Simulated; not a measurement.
# SnPN3: from a guess to a relaxed structure

The task: take a trial cell of SnPN3 to zero force and stress.

Program: an electronic-structure code. Level of theory: DFT PBE, scalar-relativistic, plane waves, PAW. These are calculated values, not measurements.

### 1 The starting structure

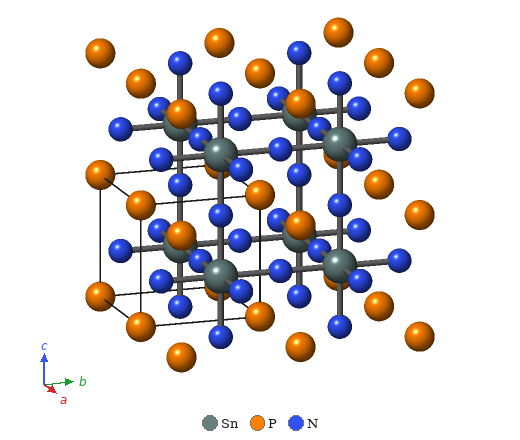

Start, viewed slightly off an axis; tin teal, phosphorus orange, nitrogen blue. 2×2×2 cells are drawn. Atoms on the faces are drawn again on the opposite ones.

As a file:

```cif
data_structure
_symmetry_space_group_name_H-M 'Pm-3m'
_symmetry_Int_Tables_number 221
_cell_length_a 4.1734
_cell_length_b 4.1734
_cell_length_c 4.1734
_cell_angle_alpha 90.000
_cell_angle_beta 90.000
_cell_angle_gamma 90.000
_cell_volume 72.69
loop_
_atom_site_label
_atom_site_type_symbol
_atom_site_symmetry_multiplicity
_atom_site_Wyckoff_symbol
_atom_site_fract_x
_atom_site_fract_y
_atom_site_fract_z
_atom_site_occupancy
Sn1 Sn 1 b 0.50000 0.50000 0.50000 1
P1 P 1 a 0.00000 0.00000 0.00000 1
N1 N 3 c 0.00000 0.50000 0.50000 1
```

A structure generator made this guess: species swapped into a database cell of CsSrF3 (Pm-3m, No. 221), with P on the Cs sites, Sn on the Sr sites and N on the F sites. Lengths come from tabulated atomic sizes and are only a guess.

### 2 Probe: one point on a coarse mesh

Input file input.yaml:

```yaml
crystal:
  lattice:
    - [4.17340987, 0.0, 0.0]
    - [0.0, 4.17340987, 0.0]
    - [0.0, 0.0, 4.17340987]
  atoms:
    - { symbol: Sn, position: [0.5, 0.5, 0.5] }
    - { symbol: P, position: [0.0, 0.0, 0.0] }
    - { symbol: "N", position: [0.0, 0.5, 0.5] }
    - { symbol: "N", position: [0.5, 0.0, 0.5] }
    - { symbol: "N", position: [0.5, 0.5, 0.0] }
basis:
  ecutwfc: 420
kpoints:
  mp_grid: { grid: [4, 4, 4] }
hamiltonian:
  xc: pbe
scf:
  occupations: { method: gaussian, width: 0.1 }
  lower_state_search: "off"
output:
  forces: true
  stress: true
  eigenvalues: true
```

Run with:

```sh
> dft run input.yaml --threads 1 --pin off --max-ram 2048MiB --backend cpu --events-out ev --progress --plain --runs-dir out
```

Log, shortened:

```text
[...]
SCF converged after 8 iterations
Free energy (F): -7921.022878 eV
[...]
E sigma→0 (E₀):  -7920.999160 eV
Entropy (-TS):   -0.047437 eV (-9.487 meV/atom)
Fermi energy:    6.875776 eV
[...]
--- Forces (eV/Å), atoms counted from 1 ---
  atom   1  Sn     0.00000000    -0.00000000     0.00000000
  atom   2  P     -0.00000000     0.00000000     0.00000000
  atom   3  N      0.00000000     0.00000000     0.00000000
  atom   4  N     -0.00000000     0.00000000     0.00000000
  atom   5  N     -0.00000000     0.00000000     0.00000000
[...]
--- Stress (GPa, compression-positive) ---
       -4.731610       0.000000       0.000000
        0.000000      -4.731610       0.000000
        0.000000       0.000000      -4.731610
  P = ⅓ Tr σ = -4.7316 GPa (-47.316 kbar)
--- Band table (eV; the first three rows and the last of 10) ---
  k-point 0: bands = ["-13.7035", "-13.7035", "-13.2123", "-13.2123", "-13.2123", "-8.6185", "-4.4370", "-4.4370", "-1.8365", "1.8297", "1.8297", "1.8297", "5.6151", "5.6151", "5.6151", "6.4669", "6.4669", "6.4669", "8.9125", "9.1516", "9.1516", "9.1516"]
[...]
```

It took 1.2 s on 1 thread of Arm Neoverse V2, shared host; peak memory 0.3 GiB.

From the probe: pressure -4.7 GPa, largest force 0.00 eV/Å, gap on this mesh none (metal). A cheap, loose relaxation comes first.

### 3 A loose first relaxation

Changes to input.yaml since step 2:

```diff
@@ -24 +24,6 @@
   eigenvalues: true
+relax:
+  adjacent_minimum: "off"
+  f_tol: 0.04
+  max_steps: 70
+  cell: { stress_tol: 0.4 }
```

Run with:

```sh
> dft run input.yaml --threads 1 --pin off --max-ram 2048MiB --backend cpu --events-out ev --progress --plain --runs-dir out
```

Log, shortened:

```text
Warning: RAYON_NUM_THREADS=1 ignored (pool sized by the plan → 1); use --threads N
[...]
Pseudopotentials: kind: paw
Pseudopotential: Sn, paw, valence charge 14, recommended cutoff 420 eV (normal), Sn.paw
Pseudopotential: P, paw, valence charge 5, recommended cutoff 420 eV (normal), P.paw
Pseudopotential: N, paw, valence charge 5, recommended cutoff 420 eV (normal), N.paw
Functional definition: PBE
[...]
Crystal: 5 atoms, lattice volume = 72.690 Å³
Basis set: ecut = 420 eV, 1365 PW (Γ), exchange–correlation on 60×60×60 points (8 copies of the dense FFT grid, shifted against one another)
Bands: 22, of which v1, the nominal top of the filled ones, is band 17 counted from 1 (16 counted from 0)
Symmetry: 48 space group operations
Space group: Pm-3m (ITA 221), of the structure as read, at distance tolerance 4.2e-5 Å
k-points: 10 of 64
[...]
--- Stress (GPa, compression-positive) ---
        0.175449       0.000000       0.000000
       -0.000000       0.175449      -0.000000
        0.000000      -0.000000       0.175449
  P = ⅓ Tr σ = 0.1754 GPa (1.754 kbar)
--- Band table (eV; the first three rows and the last of 10) ---
[... band rows left out ...]
[...]
--- Relaxed structure (2 steps of the walk, 2 accepted, 1 SCFs on fresh bases) ---
  F+E_penalty+E_count = -7921.06908980 eV   max|allowed force component| = 1.701e-29 eV/Å   (the final SCF, on the basis selected at the relaxed cell)
  cell:  # Å, volume = 69.6535 Å³
    - [4.11447365989334, -5.135813185032629e-34, 3.851859888774472e-34]
    - [-5.135813185032629e-34, 4.11447365989334, 0.0]
    - [3.851859888774472e-34, 0.0, 4.11447365989334]
  atoms:
    - { symbol: Sn, position: [0.5, 0.5, 0.5] }
    - { symbol: P, position: [-1.1075432345515984e-33, 1.2921337736435314e-34, 2.092026109708575e-34] }
    - { symbol: N, position: [-1.8459053909193305e-34, 0.5, 0.5] }
    - { symbol: N, position: [0.5, 6.768319766704212e-35, 0.5] }
    - { symbol: N, position: [0.5, 0.5, -9.844828751569762e-35] }
```

It took 3.6 s on 1 thread of Arm Neoverse V2, shared host; peak memory 0.32 GiB.

Step by step:

```csv
step,E - E(step 1) (eV/cell),largest force component (eV/Å),pressure (GPa),volume (Å³)
1,0.0000,0.0000,-4.73,72.69
2,-0.0534,0.0000,0.31,69.65
3,-0.0462,0.0000,0.18,69.65
```

Step 1 is the start. Step 3 repeats the geometry before it on a plane-wave basis chosen anew for that cell, so its energy need not be comparable with the rows above.

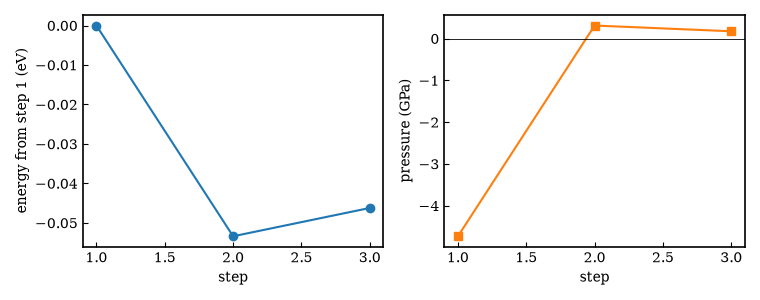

Energy and pressure along the relaxation.

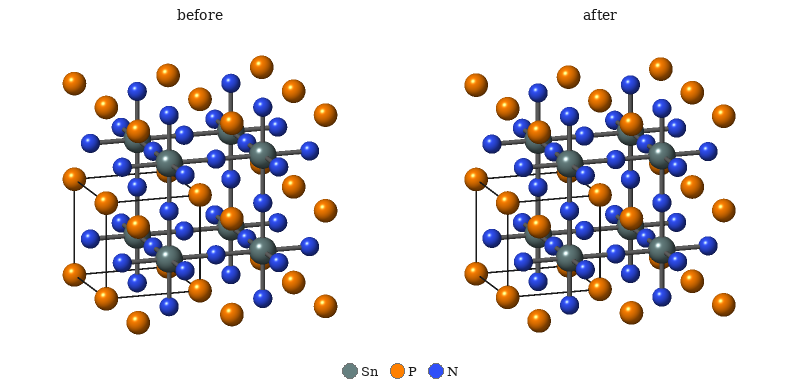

Before and after, at one scale. The change is too small to see at this scale.

|  | before | after | change |
| --- | --- | --- | --- |
| a (Å) | 4.173 | 4.114 | -1.4 % |
| b (Å) | 4.173 | 4.114 | -1.4 % |
| c (Å) | 4.173 | 4.114 | -1.4 % |
| volume (Å³/atom) | 14.54 | 13.93 | -4.2 % |
| shortest distance (Å) | 2.087 | 2.057 | -1.4 % |
| space group (0.01 Å) | Pm-3m | Pm-3m | same |

Forces and stress were held to the start's 48 operations: a distortion of lower symmetry was not tested.

### 4 Full relaxation

The end of the coarse run is made exact in the group found at a tolerance of 0.06 Å and reduced to its primitive cell.

Input file input.yaml:

```yaml
crystal:
  lattice:
    - [4.1144736599, 0.0, 0.0]
    - [0.0, 4.1144736599, 0.0]
    - [0.0, 0.0, 4.1144736599]
  atoms:
    - { symbol: Sn, position: [0.5, 0.5, 0.5] }
    - { symbol: P, position: [0.0, 0.0, 0.0] }
    - { symbol: "N", position: [0.0, 0.5, 0.5] }
    - { symbol: "N", position: [0.5, 0.0, 0.5] }
    - { symbol: "N", position: [0.5, 0.5, 0.0] }
basis:
  ecutwfc: 420
kpoints:
  mp_grid: { grid: [10, 10, 10] }
hamiltonian:
  xc: pbe
scf:
  occupations: { method: gaussian, width: 0.1 }
output:
  forces: true
  stress: true
  eigenvalues: true
  write_density: true
  write_potential: true
  elf: true
  volumetric_format: npy
relax:
  adjacent_minimum: "off"
  f_tol: 0.01
  max_steps: 80
  cell: { stress_tol: 0.05 }
```

Run with:

```sh
> dft run input.yaml --threads 1 --pin off --max-ram 2048MiB --backend cpu --events-out ev --progress --plain --runs-dir out
```

Log, shortened:

```text
Warning: RAYON_NUM_THREADS=1 ignored (pool sized by the plan → 1); use --threads N
[...]
[... 5 set-up lines as earlier in the session ...]
[...]
Crystal: 5 atoms, lattice volume = 69.653 Å³
Basis set: ecut = 420 eV, 1357 PW (Γ), exchange–correlation on 60×60×60 points (8 copies of the dense FFT grid, shifted against one another)
Bands: 22, of which v1, the nominal top of the filled ones, is band 17 counted from 1 (16 counted from 0)
[... 1 set-up line as earlier in the session ...]
Space group: Pm-3m (ITA 221), of the structure as read, at distance tolerance 4.1e-5 Å
k-points: 56 of 1000
[...]
  atom   3  N      0.00000000    -0.00000000    -0.00000000
  atom   4  N     -0.00000000    -0.00000000     0.00000000
  atom   5  N      0.00000000    -0.00000000    -0.00000000
[...]
--- Stress (GPa, compression-positive) ---
       -0.048182      -0.000000       0.000000
       -0.000000      -0.048182       0.000000
        0.000000      -0.000000      -0.048182
  P = ⅓ Tr σ = -0.0482 GPa (-0.482 kbar)
--- Band table (eV; the first three rows and the last of 56) ---
[... band rows left out ...]
[...]
--- Relaxed structure (1 steps of the walk, 1 accepted, 1 SCFs on fresh bases) ---
  F+E_penalty+E_count = -7921.15039570 eV   max|allowed force component| = 2.455e-29 eV/Å   (the final SCF, on the basis selected at the relaxed cell)
  cell:  # Å, volume = 69.6535 Å³
    - [4.1144736599, 0.0, 0.0]
    - [0.0, 4.1144736599, 0.0]
    - [0.0, 0.0, 4.1144736599]
  atoms:
    - { symbol: Sn, position: [0.5, 0.5, 0.5] }
    - { symbol: P, position: [0.0, 0.0, 0.0] }
    - { symbol: N, position: [0.0, 0.5, 0.5] }
    - { symbol: N, position: [0.5, 0.0, 0.5] }
    - { symbol: N, position: [0.5, 0.5, 0.0] }
```

Wall time 11 s (1 thread of Arm Neoverse V2, shared host); peak memory 0.38 GiB.

Step by step:

```
step  energy from step 1 (eV/cell)  largest force component (eV/Å)  pressure (GPa)  volume (Å³)
   1                        0.0000                          0.0000           -0.05        69.65
   2                        0.0000                          0.0000           -0.05        69.65
```

Step 1 is the start. Step 2 repeats the geometry before it on a plane-wave basis chosen anew for that cell, so its energy need not be comparable with the rows above.

|  | before | after | change |
| --- | --- | --- | --- |
| a (Å) | 4.114 | 4.114 | 0.0 % |
| b (Å) | 4.114 | 4.114 | 0.0 % |
| c (Å) | 4.114 | 4.114 | 0.0 % |
| volume (Å³/atom) | 13.93 | 13.93 | 0.0 % |
| shortest distance (Å) | 2.057 | 2.057 | 0.0 % |
| space group (0.01 Å) | Pm-3m | Pm-3m | same |

Forces and stress were held to the start's 48 operations: a distortion of lower symmetry was not tested.

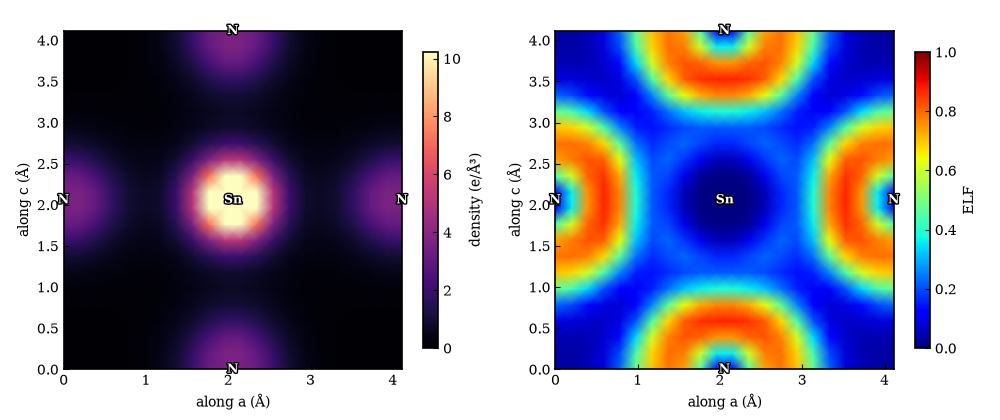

Density (left) and ELF (right) in a lattice plane of the grid's cell (edges 4.11 and 4.11 Å, at 0.500 of the third edge), which holds Sn and N. Only atoms in the plane are labelled; the density scale stops at 10.23 e/Å³. Both are smooth fields of the valence electrons: close to the nuclei they are not physical.

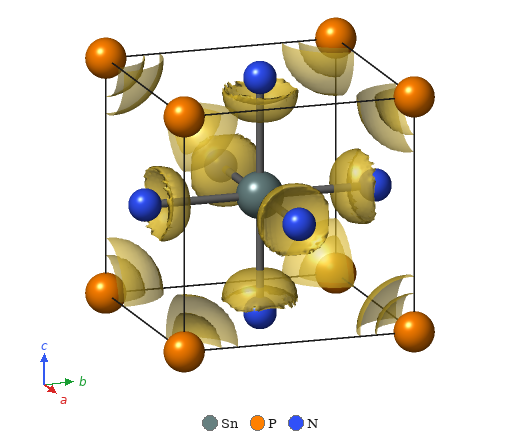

Surface of ELF = 0.80, drawn in one cell.

Maxima of ELF outside the ion cores: 0.87 in the shell around N, 0.6 Å from N; 0.86 in the shell around P, 0.8 Å from P.

### 5 Results

```
                                                                                quantity                                                                      value
                                                  symmetry at the end (tolerance 0.05 Å)                                                space group Pm-3m (No. 221)
                                                                       conventional cell  a = 4.114 Å, b = 4.114 Å, c = 4.114 Å, α = 90.00°, β = 90.00°, γ = 90.00°
                                                                                  volume                                                              13.93 Å³/atom
energy over the elements (uncorrected; H, N, O, F and Cl as molecules), grey Sn, black P                                                              +2.16 eV/atom
                                                                         gap on the mesh                                                               none (metal)
```

The space group Pm-3m (No. 221) is kept, and the volume per atom shrinks by 4.2 % from the first guess. With a positive formation energy it can't be a ground state. No finished test with a distortion of lower symmetry is shown, so the end may be a saddle point.
